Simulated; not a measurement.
# CH₇BOSi: single points with varied inputs

Aim: run CH₇BOSi under a spread of inputs, and see what each costs and gives.

Computed with an electronic-structure code, Gaussian basis. Level: the settings change from run to run.

**1. The molecule**

The structure was relaxed beforehand with PBE0-D4 in a triple-zeta def2 set.

SMILES `CB(O)[SiH3]`, 11 atoms, charge 0, spin multiplicity 1.

Atoms are counted from 1 here; the program's logs count them from 0.

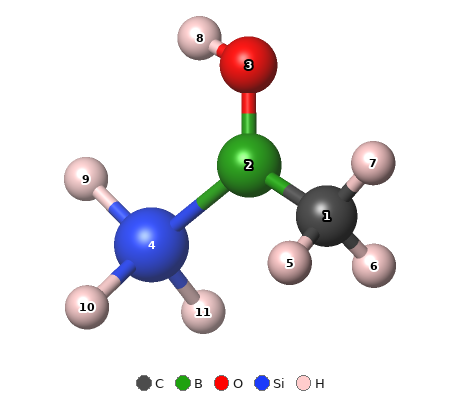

The geometry (carbon dark grey, boron green, oxygen red, silicon blue, hydrogen pink); atoms are numbered from 1 in the order of the file.

As a file:

```xyz
11
CH7BOSi
C    -1.26965    1.01557    0.26792
B    -0.26309   -0.16618    0.45436
O    -0.44780   -0.99124    1.51812
Si    1.28601   -0.48343   -0.84149
H    -0.73950    1.97468    0.26508
H    -1.76092    0.95181   -0.70955
H    -2.03777    1.04304    1.04448
H     0.19981   -1.69774    1.58239
H     2.09344   -1.67738   -0.44466
H     2.20800    0.68730   -0.88510
H     0.79708   -0.71354   -2.23086
```

**2. B2PLYP/x2c-TZVPPall**

Options: density fitting with def2-universal-jkfit, a point charge of 2.00 e beside it.

Input file in.yaml:

```yaml
crystal:
  periodic: [false, false, false]
  atoms:
    - {symbol: C, position_ang: [-1.269650, 1.015569, 0.267924]}
    - {symbol: B, position_ang: [-0.263086, -0.166181, 0.454359]}
    - {symbol: O, position_ang: [-0.447803, -0.991239, 1.518119]}
    - {symbol: Si, position_ang: [1.286012, -0.483426, -0.841485]}
    - {symbol: H, position_ang: [-0.739503, 1.974683, 0.265081]}
    - {symbol: H, position_ang: [-1.760924, 0.951813, -0.709553]}
    - {symbol: H, position_ang: [-2.037767, 1.043039, 1.044476]}
    - {symbol: H, position_ang: [0.199811, -1.697740, 1.582393]}
    - {symbol: H, position_ang: [2.093437, -1.677381, -0.444656]}
    - {symbol: H, position_ang: [2.207998, 0.687303, -0.885100]}
    - {symbol: H, position_ang: [0.797077, -0.713540, -2.230859]}
basis:
  gaussian: {orbitals: x2c-TZVPPall, fitting: {mean_field: def2-universal-jkfit}, point_charges: [{charge: 2.00, position_ang: [5.244, 0.552, -0.129]}]}
hamiltonian: {xc: {name: B2PLYP}}
output: {forces: true}
```

Command:

```console
> dft run in.yaml --threads 2 --pin off --events-out ev --progress --plain --max-ram 4352MiB
```

What it wrote:

```text
Functional definition: B2PLYP
  name "B2PLYP"
  cite "Grimme, J. Chem. Phys. 124, 034108 (2006) doi:10.1063/1.2148954"
  cite "Becke, Phys. Rev. A 38, 3098 (1988) doi:10.1103/PhysRevA.38.3098"
  cite "Lee, Yang & Parr, Phys. Rev. B 37, 785 (1988) doi:10.1103/PhysRevB.37.785"
  parameter a = 0.53
  parameter c = 0.27
  exchange = (1 - a)*b88_x + a*exact_x
  correlation = (1 - c)*lyp_c + c*(mp2_os + mp2_ss)
481 factors; integrals over basis functions are off by at most 1.1e0 eV
mean field evaluation 1: about -11756.7892 eV, gradient 5.3e1 eV
mean field evaluation 2: about -11756.7891 eV, gradient 5.3e1 eV
mean field evaluation 4: about -11762.0577 eV, gradient 7.7e0 eV
mean field evaluation 8: about -11762.1668 eV, gradient 8.1e-2 eV
mean field evaluation 16: about -11762.1669 eV, gradient 5.0e-6 eV
mean field -11762.16685795 eV, -432.2516593466 hartree, gradient 5.0e-6 eV, S^2 0.000000; 0 other end points of the search recorded, 0 dependent functions left out
8 core orbitals not correlated: weight in the atoms' cores, before any rotation towards them, 1.000 or more for the frozen orbitals, at most 0.000 for the correlated occupied ones
reference -11762.16704157 eV, -432.2516660945 hartree; 12, 12 occupied and 213, 213 virtual orbitals, 481 factors
second order -21.44014343 eV of doubles, -0.00000000 eV of singles
the calculation of the forces begins
Total energy: -11767.95588030 eV, -432.4644019939 hartree
Relativity: scalar
Atom 0 at    -1.269650     1.015569     0.267924 Å, force     0.177080    -0.018361    -0.228730 eV/Å
Atom 1 at    -0.263086    -0.166181     0.454359 Å, force    -0.612727     0.321381     0.640565 eV/Å
Atom 2 at    -0.447803    -0.991239     1.518119 Å, force     0.435699     0.013675    -0.382852 eV/Å
Atom 3 at     1.286012    -0.483426    -0.841485 Å, force    -0.798926    -0.659931    -0.270274 eV/Å
Atom 4 at    -0.739503     1.974683     0.265081 Å, force    -0.084834    -0.027309    -0.011113 eV/Å
Atom 5 at    -1.760924     0.951813    -0.709553 Å, force     0.000345     0.042954     0.092662 eV/Å
Atom 6 at    -2.037767     1.043039     1.044476 Å, force     0.150051    -0.065691    -0.108946 eV/Å
Atom 7 at     0.199811    -1.697740     1.582393 Å, force    -0.169536    -0.174953     0.185909 eV/Å
Atom 8 at     2.093437    -1.677381    -0.444656 Å, force     0.357141     0.192921     0.000525 eV/Å
Atom 9 at     2.207998     0.687303    -0.885100 Å, force     0.971691     0.281333     0.129135 eV/Å
Atom 10 at     0.797077    -0.713540    -2.230859 Å, force     0.374685     0.173759     0.196376 eV/Å
Dipole moment:    -0.780877    -0.233951     0.088957 e Å
```

Run time: 11 s. Hardware: 2 threads of Intel Xeon Platinum 8259CL at 2.50GHz, shared host; peak memory 0.59 GiB.

Largest force 1.071 eV/Å, dipole 3.94 D.

**3. RPA/STO-3G**

This run has a point charge of 2.00 e beside it, high accuracy.

Changes to in.yaml since step 2:

```diff
@@ -15,4 +15,5 @@
 basis:
-  gaussian: {orbitals: x2c-TZVPPall, fitting: {mean_field: def2-universal-jkfit}, point_charges: [{charge: 2.00, position_ang: [5.244, 0.552, -0.129]}]}
-hamiltonian: {xc: {name: B2PLYP}}
-output: {forces: true}
+  gaussian: {orbitals: STO-3G, point_charges: [{charge: 2.00, position_ang: [6.603, 0.443, -0.244]}]}
+hamiltonian: {xc: {name: PBE}}
+correlation: {method: rpa}
+accuracy: high
```

The command is unchanged.

What it wrote:

```text
Functional definition: PBE
  name "PBE"
  cite "Perdew, Burke & Ernzerhof, Phys. Rev. Lett. 77, 3865 (1996) doi:10.1103/PhysRevLett.77.3865"
  parent pbe
  parameter kappa = 0.804
  parameter beta = 0.06672455060314922
  exchange = pbe_x(kappa = kappa, mu = beta*pi^2/3)
  correlation = pbe_c(beta = beta)
635 factors; integrals over basis functions are off by at most 3.5e-9 eV
mean field evaluation 1: about -11601.9856 eV, gradient 1.7e1 eV
mean field evaluation 2: about -11601.8647 eV, gradient 1.7e1 eV
mean field evaluation 4: about -11602.6928 eV, gradient 5.6e0 eV
mean field evaluation 8: about -11602.7908 eV, gradient 4.9e-2 eV
mean field evaluation 16: about -11602.7908 eV, gradient 8.1e-7 eV
mean field -11602.79079315 eV, -426.3946969943 hartree, gradient 6.3e-8 eV, S^2 0.000000; 0 other end points of the search recorded, 0 dependent functions left out
8 core orbitals not correlated: weight in the atoms' cores, before any rotation towards them, 0.999 or more for the frozen orbitals, at most 0.000 for the correlated occupied ones
reference -11573.77719373 eV, -425.3284668816 hartree; 12, 12 occupied and 11, 11 virtual orbitals, 635 factors
Total energy: -11583.90373285 eV, -425.7006103304 hartree
```

Wall time 2.4 s (2 threads of Intel Xeon Platinum 8259CL at 2.50GHz, shared host).

**4. B97/def2-TZVPP**

This run has charge +1, multiplicity 2, finite nuclei.

Changes to in.yaml since step 3:

```diff
@@ -15,5 +15,5 @@
 basis:
-  gaussian: {orbitals: STO-3G, point_charges: [{charge: 2.00, position_ang: [6.603, 0.443, -0.244]}]}
-hamiltonian: {xc: {name: PBE}}
-correlation: {method: rpa}
-accuracy: high
+  gaussian: {orbitals: def2-TZVPP, nuclear_model: gaussian}
+total_charge: 1
+magnetization: {spin_polarized: true, initial_magnetization: 1}
+hamiltonian: {xc: {name: B97}}
```

Same command.

What it wrote:

```text
Functional definition: B97
  name "B97"
  cite "Becke, J. Chem. Phys. 107, 8554 (1997) doi:10.1063/1.475007"
  parameter cx = 0.1943
  parameter cx0 = 0.8094
  parameter cx1 = 0.5073
  parameter cx2 = 0.7481
  parameter css0 = 0.1737
  parameter css1 = 2.3487
  parameter css2 = -2.4868
  parameter cos0 = 0.9454
  parameter cos1 = 0.7471
  parameter cos2 = -4.5961
  exchange = spin_sum(e_x_unif_s*poly(b97_u_x, cx0, cx1, cx2)) + cx*exact_x
  correlation = spin_sum(e_c_pw_same_spin*poly(b97_u_same, css0, css1, css2))
      + integral(e_c_pw_opposite_spin*poly(b97_u_opposite, cos0, cos1, cos2))
1204 factors; their error is unknown
mean field evaluation 1: about -11722.3363 eV, gradient 6.8e1 eV
mean field evaluation 2: about -11569.9702 eV, gradient 1.6e2 eV
mean field evaluation 4: about -11740.1427 eV, gradient 2.9e1 eV
mean field evaluation 8: about -11743.2576 eV, gradient 1.4e-1 eV
mean field evaluation 16: about -11743.2632 eV, gradient 6.0e-4 eV
mean field -11743.26319233 eV, -431.5569624486 hartree, gradient 6.4e-5 eV, S^2 0.752606; 0 other end points of the search recorded, 0 dependent functions left out
reference -11743.26322131 eV, -431.5569635134 hartree; 20, 19 occupied and 213, 214 virtual orbitals, 1204 factors
Total energy: -11743.26322131 eV, -431.5569635134 hartree
```

Wall time 15 s (2 threads of Intel Xeon Platinum 8259CL at 2.50GHz, shared host); peak memory 0.76 GiB.

⟨S²⟩ 0.753.

**5. revPBE/def2-SVP**

Set apart from the defaults: multiplicity 3, D4 dispersion.

Changes to in.yaml since step 4:

```diff
@@ -15,5 +15,5 @@
 basis:
-  gaussian: {orbitals: def2-TZVPP, nuclear_model: gaussian}
-total_charge: 1
-magnetization: {spin_polarized: true, initial_magnetization: 1}
-hamiltonian: {xc: {name: B97}}
+  gaussian: {orbitals: def2-SVP}
+magnetization: {spin_polarized: true, initial_magnetization: 2}
+hamiltonian: {xc: {name: revPBE}, dispersion: d4}
+output: {forces: true}
```

Same command.

What it wrote:

```text
Functional definition: revPBE
  name "revPBE"
  cite "Zhang & Yang, Phys. Rev. Lett. 80, 890 (1998) doi:10.1103/PhysRevLett.80.890"
  cite "Perdew, Burke & Ernzerhof, Phys. Rev. Lett. 77, 3865 (1996) doi:10.1103/PhysRevLett.77.3865"
  parameter kappa = 1.245
  parameter beta = 0.06672455060314922
  exchange = pbe_x(kappa = kappa, mu = beta*pi^2/3)
  correlation = pbe_c(beta = beta)
1057 factors; their error is unknown
mean field evaluation 1: about -11730.5289 eV, gradient 4.7e1 eV
mean field evaluation 2: about -11686.4714 eV, gradient 1.0e2 eV
mean field evaluation 4: about -11739.8066 eV, gradient 1.4e1 eV
mean field evaluation 8: about -11740.6383 eV, gradient 2.4e-1 eV
mean field evaluation 16: about -11740.5861 eV, gradient 1.6e-4 eV
mean field -11740.58609795 eV, -431.4585810446 hartree, gradient 1.2e-5 eV, S^2 2.003000; 1 other end points of the search recorded, 0 dependent functions left out
the calculation of the forces begins
reference -11740.58614537 eV, -431.4585827871 hartree; 21, 19 occupied and 74, 76 virtual orbitals, 1057 factors
Total energy: -11741.16779864 eV, -431.4799581505 hartree
Atom 0 at    -1.269650     1.015569     0.267924 Å, force     0.303578     1.196830    -1.573237 eV/Å
Atom 1 at    -0.263086    -0.166181     0.454359 Å, force    -0.288948    -0.064990     0.362730 eV/Å
Atom 2 at    -0.447803    -0.991239     1.518119 Å, force     0.246848    -1.078871     0.876272 eV/Å
Atom 3 at     1.286012    -0.483426    -0.841485 Å, force    -0.087133     0.036623     0.047625 eV/Å
Atom 4 at    -0.739503     1.974683     0.265081 Å, force     0.102011     0.595282     0.075028 eV/Å
Atom 5 at    -1.760924     0.951813    -0.709553 Å, force    -0.426093     0.065218    -0.429440 eV/Å
Atom 6 at    -2.037767     1.043039     1.044476 Å, force    -0.152847    -0.392171     0.569819 eV/Å
Atom 7 at     0.199811    -1.697740     1.582393 Å, force     0.280064    -0.705235     0.450241 eV/Å
Atom 8 at     2.093437    -1.677381    -0.444656 Å, force    -0.111534    -0.251841     0.382422 eV/Å
Atom 9 at     2.207998     0.687303    -0.885100 Å, force     0.311429     0.539454    -0.151239 eV/Å
Atom 10 at     0.797077    -0.713540    -2.230859 Å, force    -0.177374     0.059700    -0.610220 eV/Å
Dipole moment:     0.079413    -0.113878     0.037307 e Å
```

Wall time 2.9 s (2 threads of Intel Xeon Platinum 8259CL at 2.50GHz, shared host).

Largest force 2.000 eV/Å, dipole 0.69 D, ⟨S²⟩ 2.003.

[end of part 1 of 2]
